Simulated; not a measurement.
## ZrSe3: geometry relaxation (part 1 of 2)

System: ZrSe3 (P2₁/m, 8 atoms in the cell).
Method: DFT PBEsol, scalar-relativistic, plane waves, PAW, no spin polarisation.

The structure derives from an entry of the Crystallography Open Database. It belongs to a series of runs on one base structure; here: volume × 1.03, shape and atoms relaxed. Figures and captions count atoms from 1; the log counts them from 0 in places.

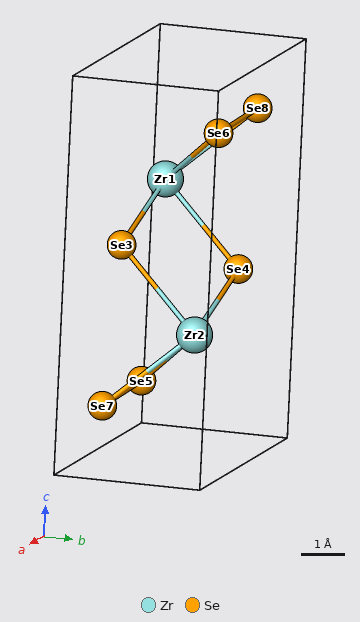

The starting structure (ball-and-stick view of the cell of the calculation, seen slightly off an axis; atoms are numbered from 1 in the order of the input). An atom can appear more than once, as a periodic image.

Input
```yaml
crystal:
  lattice:
    - [5.3908532319, 0.0, 0.0189318643]
    - [0.0, 3.7502121871, 0.0]
    - [-1.1915684937, 0.0, 9.5008376154]
  atoms:
    - { symbol: Zr, position: [0.2838553331, 0.25, 0.6577597364] }
    - { symbol: Zr, position: [0.7161446669, 0.75, 0.3422402636] }
    - { symbol: Se, position: [0.7621371889, 0.25, 0.5550848942] }
    - { symbol: Se, position: [0.2378628111, 0.75, 0.4449151058] }
    - { symbol: Se, position: [0.4537514037, 0.25, 0.1744898] }
    - { symbol: Se, position: [0.5462485963, 0.75, 0.8255102] }
    - { symbol: Se, position: [0.8999339845, 0.25, 0.1701552841] }
    - { symbol: Se, position: [0.1000660155, 0.75, 0.8298447159] }
basis:
  ecutwfc: 420
kpoints:
  mp_grid: { grid: [8, 10, 4] }
hamiltonian:
  xc: pbesol
scf:
  occupations: { method: gaussian, width: 0.1 }
output:
  forces: true
  stress: true
  eigenvalues: true
relax:
  adjacent_minimum: "off"
  f_tol: 0.01
  max_steps: 30
  cell: { stress_tol: 0.1, fix: [volume] }
```

Hardware: 2 threads of Arm Neoverse V2, 24 GiB of memory available, shared host.

Launched with:
```bash
dft run input.yaml --threads 2 --pin off --max-ram 5120MiB --backend cpu --events-out ev --progress --plain --runs-dir out
```

Log
```
Engine: dft, aarch64-unknown-linux-gnu
Pseudopotentials: kind: paw
Pseudopotential: Zr, paw, valence charge 12, recommended cutoff 420 eV (normal), Zr.paw
Pseudopotential: Se, paw, valence charge 16, recommended cutoff 420 eV (normal), Se.paw
Functional definition: PBEsol
  exchange = pbesol_x
  correlation = pbesol_c
Crystal: 8 atoms, lattice volume = 192.162 Å³
Basis set: ecut = 420 eV, 3747 PW (Γ), exchange–correlation on 80×54×144 points (8 copies of the dense FFT grid, shifted against one another)
Bands: 72, of which v1, the nominal top of the filled ones, is band 60 counted from 1 (59 counted from 0)
Symmetry: 4 space group operations
Space group: P21/m (ITA 11), of the structure as read, at distance tolerance 5.8e-5 Å
k-points: 108 of 320
Non-local potential: Zr, projectors of the file, l = 0: 3, l = 1: 2, l = 2: 2, l = 3: 2
Non-local potential: Se, projectors of the file, l = 0: 2, l = 1: 2, l = 2: 3, l = 3: 1
PAW form: soft (Blöchl's): semilocal exchange-correlation on the pseudo side does not see the compensation charge
PAW frozen core: Zr, regenerated for the run's functional, and the local potential with it (the file was generated under x = pbe(κ = 0.804, μ = 0.2195149727645171), c = pbe(β = 0.06672455060314922))
PAW frozen core: Se, regenerated for the run's functional, and the local potential with it (the file was generated under x = pbe(κ = 0.804, μ = 0.2195149727645171), c = pbe(β = 0.06672455060314922))
PAW one-centre angular grid: Zr, 590 points (default); XC on 64 Gauss nodes
PAW one-centre angular grid: Se, 590 points (default); XC on 64 Gauss nodes
Initial density: superposition of atomic densities (neutral atoms: chi_scale 0, normalization atom), corrected by the library's trained network
Initial wavefunctions: pseudopotential atomic-orbital guess
Functional: x = pbesol(κ = 0.804, μ = 0.12345679012345678), c = pbesol(β = 0.046)
SCF iter   1: F=—  HF=-40811.204868 eV  |F-HF|=—  |Δ(HF+E_count)|=         —  Δρ=4.76e-3  dr2=1.24e-1  ethr=1.77e-3  ⟨swp⟩=5.7  Hψ=27965  notcnv=0  defer=2
preconditioner: auto → LDOS  [metal: Δε(μ)=0.054 eV  Ē_g=8.419 eV  σ=0.100 eV  W_gap=0.29  n_scr=56 (ndim 8)  ℏωp=17.8 eV  f_vac=0.066  D(μ)=0.78/eV (n_scr^D=2)  β→1.0]
SCF iter   2: F=—  HF=-40811.308016 eV  |F-HF|=—  |Δ(HF+E_count)|=   1.03e-1  Δρ=8.72e-3  dr2=7.72e-1  ethr=1.03e-4  ⟨swp⟩=3.1  Hψ=16209  notcnv=0  defer=555
SCF iter   3: F=—  HF=-40811.196285 eV  |F-HF|=—  |Δ(HF+E_count)|=   1.12e-1  Δρ=1.78e-3  dr2=2.18e-2  ethr=1.03e-4  ⟨swp⟩=2.0  Hψ=10991  notcnv=0  defer=555
SCF iter   4: F=—  HF=-40811.192321 eV  |F-HF|=—  |Δ(HF+E_count)|=   3.96e-3  Δρ=3.41e-4  dr2=5.27e-4  ethr=1.82e-5  ⟨swp⟩=2.0  Hψ=9426  notcnv=0  defer=519
SCF iter   5: F=—  HF=-40811.192212 eV  |F-HF|=—  |Δ(HF+E_count)|=   1.10e-4  Δρ=6.29e-5  dr2=7.53e-6  ethr=4.39e-7  ⟨swp⟩=2.0  Hψ=10244  notcnv=0  defer=514
SCF iter   6: F=—  HF=-40811.192216 eV  |F-HF|=—  |Δ(HF+E_count)|=   4.79e-6  Δρ=1.79e-5  dr2=6.84e-7  ethr=6.28e-9  ⟨swp⟩=2.0  Hψ=14121  notcnv=0  defer=485
SCF iter   7: F=-40811.192217 eV  HF=-40811.192217 eV  |F-HF|=2.04e-8  |Δ(HF+E_count)|=   2.44e-7  Δρ=5.71e-6  dr2=5.52e-8  ethr=8.33e-11  ⟨swp⟩=8.1  Hψ=34071  notcnv=0
SCF 1 converged in 7 iterations: F = -40811.192217 eV  dr2 = 5.52e-8
  greatest PAW one-centre occupation: 1.000 electrons in one spin orbital (limit 2), on the Se atom at site 5 (counted from 0), in its partial waves of l = 2
relax step   1: F+E_penalty+E_count = -40811.19221660 eV  Δ(F+E_penalty+E_count) = +0.000e0 eV  max|allowed force component| = 2.979e-1 eV/Å  Δτ_max = 0.0000 Å  P = -2.437 GPa  Ω = 192.162 Å³  fix = [volume]  reactions: volume -2.437 GPa  (7 SCF iters, dr2 threshold 1.00e-7 eV, accepted)
Basis set: ecut = 420 eV, 3757 PW (Γ), exchange–correlation on 80×54×144 points (8 copies of the dense FFT grid, shifted against one another)
Initial density: handed on by an earlier stage of this run
Initial wavefunctions: those handed on with the density
iter 1 solved again at ethr=2.88e-4 eV; its pass at ethr=3.10e-3 eV (dr2=3.45e-1 eV) is discarded
SCF iter   1: F=—  HF=-40811.235262 eV  |F-HF|=—  |Δ(HF+E_count)|=         —  Δρ=1.36e-2  dr2=3.46e-1  ethr=2.88e-4  ⟨swp⟩=1.0  Hψ=29144  notcnv=0
preconditioner: auto → Resta (q_TF=auto, 2.522 Å⁻¹)  ε∞=5.2  [insulator: Δε(μ)=0.233 eV  Ē_g=8.686 eV  σ=0.100 eV  W_gap=0.89  n_scr=54 (ndim 8)  ℏωp=17.8 eV  f_vac=0.122  D(μ)=0.20/eV (n_scr^D=0)  ε∞_Penn≈5.2]
SCF iter   2: F=—  HF=-40811.137739 eV  |F-HF|=—  |Δ(HF+E_count)|=   9.75e-2  Δρ=6.41e-3  dr2=7.43e-2  ethr=2.88e-4  ⟨swp⟩=2.1  Hψ=10672  notcnv=0
SCF iter   3: F=—  HF=-40811.116135 eV  |F-HF|=—  |Δ(HF+E_count)|=   2.16e-2  Δρ=1.33e-3  dr2=6.68e-3  ethr=6.20e-5  ⟨swp⟩=2.0  Hψ=14688  notcnv=0
SCF iter   4: F=—  HF=-40811.115911 eV  |F-HF|=—  |Δ(HF+E_count)|=   2.23e-4  Δρ=6.09e-4  dr2=1.00e-3  ethr=5.56e-6  ⟨swp⟩=2.0  Hψ=9437  notcnv=0
SCF iter   5: F=—  HF=-40811.115930 eV  |F-HF|=—  |Δ(HF+E_count)|=   1.87e-5  Δρ=1.75e-4  dr2=1.17e-4  ethr=8.37e-7  ⟨swp⟩=2.2  Hψ=13602  notcnv=0
SCF iter   6: F=—  HF=-40811.115933 eV  |F-HF|=—  |Δ(HF+E_count)|=   2.67e-6  Δρ=5.99e-5  dr2=1.53e-5  ethr=9.77e-8  ⟨swp⟩=2.0  Hψ=14022  notcnv=0
SCF iter   7: F=—  HF=-40811.115938 eV  |F-HF|=—  |Δ(HF+E_count)|=   4.72e-6  Δρ=2.16e-5  dr2=1.87e-6  ethr=1.28e-8  ⟨swp⟩=2.0  Hψ=14035  notcnv=0
SCF iter   8: F=-40811.115939 eV  HF=-40811.115939 eV  |F-HF|=1.25e-7  |Δ(HF+E_count)|=   1.54e-6  Δρ=7.19e-6  dr2=1.69e-7  ethr=6.67e-10  ⟨swp⟩=5.1  Hψ=31596  notcnv=0
SCF 2 converged in 8 iterations: F = -40811.115939 eV  dr2 = 1.69e-7
relax step   2: F+E_penalty+E_count = -40811.11593918 eV  Δ(F+E_penalty+E_count) = +7.628e-2 eV  max|allowed force component| = 4.878e-1 eV/Å  Δτ_max = 0.1940 Å  P = +2.302 GPa  Ω = 192.162 Å³  energy of the carried Pulay correction = +7.244e-18 eV  fix = [volume]  (8 SCF iters, dr2 threshold 8.00e-7 eV, rejected (line search))
Basis set: ecut = 420 eV, 3761 PW (Γ), exchange–correlation on 80×54×144 points (8 copies of the dense FFT grid, shifted against one another)
iter 1 solved again at ethr=1.21e-4 eV; its pass at ethr=3.10e-3 eV (dr2=1.45e-1 eV) is discarded
SCF iter   1: F=—  HF=-40811.277184 eV  |F-HF|=—  |Δ(HF+E_count)|=         —  Δρ=8.95e-3  dr2=1.48e-1  ethr=1.21e-4  ⟨swp⟩=1.0  Hψ=28765  notcnv=0
preconditioner: auto → LDOS  [metal: Δε(μ)=0.007 eV  Ē_g=8.614 eV  σ=0.100 eV  W_gap=0.04  n_scr=54 (ndim 8)  ℏωp=17.8 eV  f_vac=0.086  D(μ)=1.10/eV (n_scr^D=2)  β→1.0]
SCF iter   2: F=—  HF=-40811.281387 eV  |F-HF|=—  |Δ(HF+E_count)|=   4.20e-3  Δρ=6.39e-3  dr2=1.64e-1  ethr=1.21e-4  ⟨swp⟩=2.8  Hψ=15736  notcnv=0  defer=1
SCF iter   3: F=—  HF=-40811.226671 eV  |F-HF|=—  |Δ(HF+E_count)|=   5.47e-2  Δρ=8.63e-4  dr2=5.48e-3  ethr=1.21e-4  ⟨swp⟩=2.1  Hψ=11743  notcnv=0  defer=7
SCF iter   4: F=—  HF=-40811.226419 eV  |F-HF|=—  |Δ(HF+E_count)|=   2.52e-4  Δρ=7.53e-4  dr2=3.94e-3  ethr=4.56e-6  ⟨swp⟩=2.0  Hψ=9514  notcnv=0  defer=7
SCF iter   5: F=—  HF=-40811.225881 eV  |F-HF|=—  |Δ(HF+E_count)|=   5.37e-4  Δρ=2.05e-4  dr2=2.33e-4  ethr=3.28e-6  ⟨swp⟩=1.4  Hψ=7898  notcnv=0  defer=7
SCF iter   6: F=—  HF=-40811.225872 eV  |F-HF|=—  |Δ(HF+E_count)|=   9.10e-6  Δρ=6.91e-5  dr2=2.24e-5  ethr=1.94e-7  ⟨swp⟩=2.0  Hψ=8720  notcnv=0  defer=7
SCF iter   7: F=—  HF=-40811.225877 eV  |F-HF|=—  |Δ(HF+E_count)|=   4.36e-6  Δρ=1.29e-5  dr2=3.67e-7  ethr=1.87e-8  ⟨swp⟩=2.0  Hψ=9498  notcnv=0  defer=7
SCF iter   8: F=—  HF=-40811.225877 eV  |F-HF|=—  |Δ(HF+E_count)|=   8.31e-8  Δρ=4.00e-6  dr2=3.20e-8  ethr=3.06e-10  ⟨swp⟩=2.3  Hψ=13373  notcnv=0  defer=10
SCF iter   9: F=—  HF=-40811.225877 eV  |F-HF|=—  |Δ(HF+E_count)|=   1.84e-8  Δρ=1.54e-6  dr2=7.58e-9  ethr=2.67e-11  ⟨swp⟩=2.1  Hψ=10825  notcnv=0  defer=10
SCF iter  10: F=—  HF=-40811.225877 eV  |F-HF|=—  |Δ(HF+E_count)|=   1.16e-9  Δρ=5.23e-7  dr2=3.28e-10  ethr=6.32e-12  ⟨swp⟩=2.0  Hψ=9648  notcnv=0  defer=10
SCF iter  11: F=-40811.225877 eV  HF=-40811.225877 eV  |F-HF|=0.00e0  |Δ(HF+E_count)|=  3.93e-10  Δρ=1.42e-7  dr2=3.59e-11  ethr=1.00e-12  ⟨swp⟩=4.2  Hψ=25231  notcnv=0
SCF 3 converged in 11 iterations: F = -40811.225877 eV  dr2 = 3.59e-11
relax step   3: F+E_penalty+E_count = -40811.22587666 eV  Δ(F+E_penalty+E_count) = -3.366e-2 eV  max|allowed force component| = 6.848e-2 eV/Å  Δτ_max = 0.0675 Å  P = -0.598 GPa  Ω = 192.162 Å³  energy of the carried Pulay correction = -1.087e-17 eV  fix = [volume]  reactions: volume -0.598 GPa  (11 SCF iters, accepted)
iter 1 solved again at ethr=3.70e-6 eV; its pass at ethr=3.10e-3 eV (dr2=4.44e-3 eV) is discarded
SCF iter   1: F=—  HF=-40811.227768 eV  |F-HF|=—  |Δ(HF+E_count)|=         —  Δρ=9.18e-4  dr2=4.44e-3  ethr=3.70e-6  ⟨swp⟩=1.9  Hψ=24859  notcnv=0
preconditioner: auto → LDOS  [insulator: Δε(μ)=0.101 eV  Ē_g=8.593 eV  σ=0.100 eV  W_gap=0.51  n_scr=54 (ndim 8)  ℏωp=17.8 eV  f_vac=0.090  D(μ)=0.64/eV (n_scr^D=2)  ε∞_Penn≈5.3  β→1.0]
SCF iter   2: F=—  HF=-40811.228748 eV  |F-HF|=—  |Δ(HF+E_count)|=   9.80e-4  Δρ=9.85e-4  dr2=1.16e-2  ethr=3.70e-6  ⟨swp⟩=2.0  Hψ=10762  notcnv=0  recentre
SCF iter   3: F=—  HF=-40811.227042 eV  |F-HF|=—  |Δ(HF+E_count)|=   1.71e-3  Δρ=2.98e-4  dr2=7.50e-4  ethr=3.70e-6  ⟨swp⟩=2.0  Hψ=10707  notcnv=0
SCF iter   4: F=—  HF=-40811.226948 eV  |F-HF|=—  |Δ(HF+E_count)|=   9.39e-5  Δρ=9.46e-5  dr2=2.33e-5  ethr=6.25e-7  ⟨swp⟩=2.0  Hψ=8900  notcnv=0
SCF iter   5: F=—  HF=-40811.226953 eV  |F-HF|=—  |Δ(HF+E_count)|=   4.49e-6  Δρ=1.94e-5  dr2=7.37e-7  ethr=1.95e-8  ⟨swp⟩=2.0  Hψ=9868  notcnv=0
SCF iter   6: F=-40811.226953 eV  HF=-40811.226953 eV  |F-HF|=1.71e-8  |Δ(HF+E_count)|=   1.03e-8  Δρ=7.46e-6  dr2=5.23e-8  ethr=2.44e-10  ⟨swp⟩=5.0  Hψ=30147  notcnv=0
SCF 4 converged in 6 iterations: F = -40811.226953 eV  dr2 = 5.23e-8
relax step   4: F+E_penalty+E_count = -40811.22695287 eV  Δ(F+E_penalty+E_count) = -1.076e-3 eV  max|allowed force component| = 2.948e-2 eV/Å  Δτ_max = 0.0086 Å  P = -0.463 GPa  Ω = 192.162 Å³  energy of the carried Pulay correction = -1.087e-17 eV  fix = [volume]  reactions: volume -0.463 GPa  (6 SCF iters, dr2 threshold 2.93e-7 eV, accepted)
iter 1 solved again at ethr=9.40e-7 eV; its pass at ethr=3.10e-3 eV (dr2=1.13e-3 eV) is discarded
SCF iter   1: F=—  HF=-40811.227655 eV  |F-HF|=—  |Δ(HF+E_count)|=         —  Δρ=6.49e-4  dr2=1.13e-3  ethr=9.40e-7  ⟨swp⟩=2.0  Hψ=26071  notcnv=0
preconditioner: auto → LDOS  [metal: Δε(μ)=0.092 eV  Ē_g=8.596 eV  σ=0.100 eV  W_gap=0.48  n_scr=54 (ndim 8)  ℏωp=17.8 eV  f_vac=0.088  D(μ)=0.60/eV (n_scr^D=2)  β→1.0]
SCF iter   2: F=—  HF=-40811.227903 eV  |F-HF|=—  |Δ(HF+E_count)|=   2.48e-4  Δρ=5.01e-4  dr2=2.66e-3  ethr=9.40e-7  ⟨swp⟩=2.0  Hψ=13008  notcnv=0  recentre
SCF iter   3: F=—  HF=-40811.227437 eV  |F-HF|=—  |Δ(HF+E_count)|=   4.66e-4  Δρ=2.14e-4  dr2=2.58e-4  ethr=9.40e-7  ⟨swp⟩=2.1  Hψ=10170  notcnv=0
SCF iter   4: F=—  HF=-40811.227403 eV  |F-HF|=—  |Δ(HF+E_count)|=   3.35e-5  Δρ=8.87e-5  dr2=4.88e-5  ethr=2.15e-7  ⟨swp⟩=2.0  Hψ=9505  notcnv=0
SCF iter   5: F=—  HF=-40811.227404 eV  |F-HF|=—  |Δ(HF+E_count)|=   9.13e-7  Δρ=1.79e-5  dr2=2.82e-7  ethr=4.07e-8  ⟨swp⟩=2.0  Hψ=9413  notcnv=0
SCF iter   6: F=—  HF=-40811.227404 eV  |F-HF|=—  |Δ(HF+E_count)|=   1.60e-7  Δρ=5.37e-6  dr2=6.76e-8  ethr=4.53e-11  ⟨swp⟩=5.4  Hψ=32109  notcnv=0
SCF iter   7: F=-40811.227404 eV  HF=-40811.227404 eV  |F-HF|=7.49e-10  |Δ(HF+E_count)|=   1.51e-9  Δρ=1.58e-6  dr2=3.48e-9  ethr=4.53e-11  ⟨swp⟩=4.1  Hψ=23457  notcnv=0
SCF 5 converged in 7 iterations: F = -40811.227404 eV  dr2 = 3.48e-9
relax step   5: F+E_penalty+E_count = -40811.22740444 eV  Δ(F+E_penalty+E_count) = -4.516e-4 eV  max|allowed force component| = 5.289e-3 eV/Å  Δτ_max = 0.0128 Å  P = -0.449 GPa  Ω = 192.162 Å³  fix = [volume]  reactions: volume -0.449 GPa  (7 SCF iters, dr2 threshold 5.43e-8 eV, accepted)
Basis set: ecut = 420 eV, 3761 PW (Γ), exchange–correlation on 72×50×144 points (8 copies of the dense FFT grid, shifted against one another)
Initial wavefunctions: pseudopotential atomic-orbital guess (no wavefunctions were taken with the density)
iter 1 solved again at ethr=2.61e-8 eV; its pass at ethr=3.10e-3 eV (dr2=3.13e-5 eV) is discarded
SCF iter   1: F=—  HF=-40811.226299 eV  |F-HF|=—  |Δ(HF+E_count)|=         —  Δρ=2.44e-4  dr2=2.54e-6  ethr=2.61e-8  ⟨swp⟩=3.0  Hψ=50447  notcnv=0
preconditioner: auto → LDOS  [metal: Δε(μ)=0.082 eV  Ē_g=8.596 eV  σ=0.100 eV  W_gap=0.43  n_scr=54 (ndim 8)  ℏωp=17.8 eV  f_vac=0.088  D(μ)=0.65/eV (n_scr^D=2)  β→1.0]
SCF iter   2: F=—  HF=-40811.227405 eV  |F-HF|=—  |Δ(HF+E_count)|=   1.11e-3  Δρ=8.53e-6  dr2=1.32e-6  ethr=2.12e-9  ⟨swp⟩=2.6  Hψ=10325  notcnv=0
SCF iter   3: F=—  HF=-40811.227406 eV  |F-HF|=—  |Δ(HF+E_count)|=   3.50e-7  Δρ=1.97e-5  dr2=4.39e-6  ethr=1.10e-9  ⟨swp⟩=2.0  Hψ=9599  notcnv=0  recentre
SCF iter   4: F=—  HF=-40811.227405 eV  |F-HF|=—  |Δ(HF+E_count)|=   5.69e-7  Δρ=3.24e-6  dr2=3.48e-8  ethr=1.10e-9  ⟨swp⟩=2.0  Hψ=9509  notcnv=0
SCF iter   5: F=—  HF=-40811.227405 eV  |F-HF|=—  |Δ(HF+E_count)|=   6.97e-8  Δρ=8.11e-7  dr2=1.91e-9  ethr=2.90e-11  ⟨swp⟩=2.0  Hψ=9699  notcnv=0
SCF iter   6: F=-40811.227405 eV  HF=-40811.227405 eV  |F-HF|=1.82e-10  |Δ(HF+E_count)|=   4.41e-9  Δρ=1.98e-7  dr2=1.16e-10  ethr=1.00e-12  ⟨swp⟩=4.1  Hψ=27175  notcnv=0
SCF 6 converged in 6 iterations: F = -40811.227405 eV  dr2 = 1.16e-10
relax step   6: F+E_penalty+E_count = -40811.22740531 eV  Δ(F+E_penalty+E_count) = -8.640e-7 eV  max|allowed force component| = 5.269e-3 eV/Å  Δτ_max = 0.0000 Å  P = -0.448 GPa  Ω = 192.162 Å³  fix = [volume]  reactions: volume -0.448 GPa  stress off target by 5.80e-2 GPa on what of the cell is left free  SCF on the basis re-selected at this cell (its energy is not comparable with the rows above)  (6 SCF iters)
```

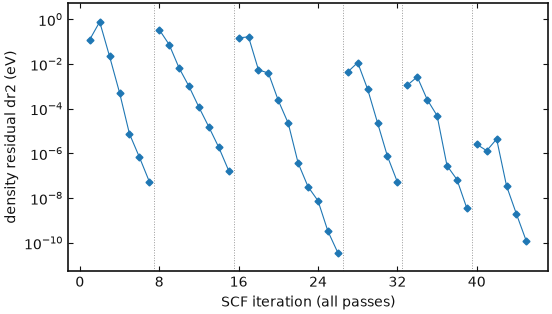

Convergence of the self-consistent field: density residual dr2 against the SCF iteration. The dotted lines part the SCF passes of the relaxation: geometry steps, rejected trials and re-solves on a re-selected basis. The 6 passes take 6 to 11 iterations each, 45 in all.

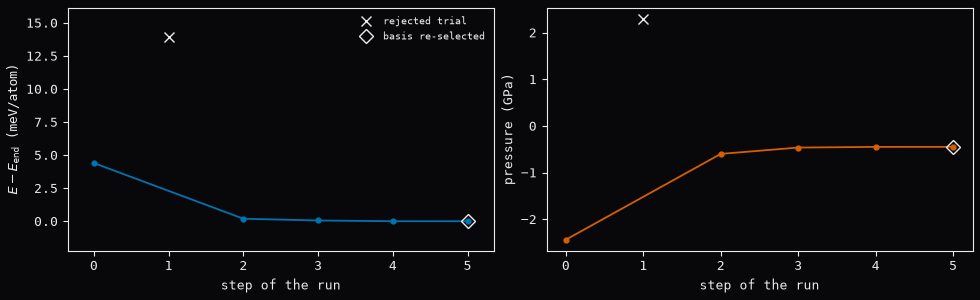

Progress of the relaxation, step by step (the first geometry is step 0 here and step 1 in the log).

Time and hardware: the PBEsol fixed-volume relaxation behind this (8 atoms in its input) took 3.9 min of wall time on 2 threads of Arm Neoverse V2. The machine was shared, and the program was a development build.
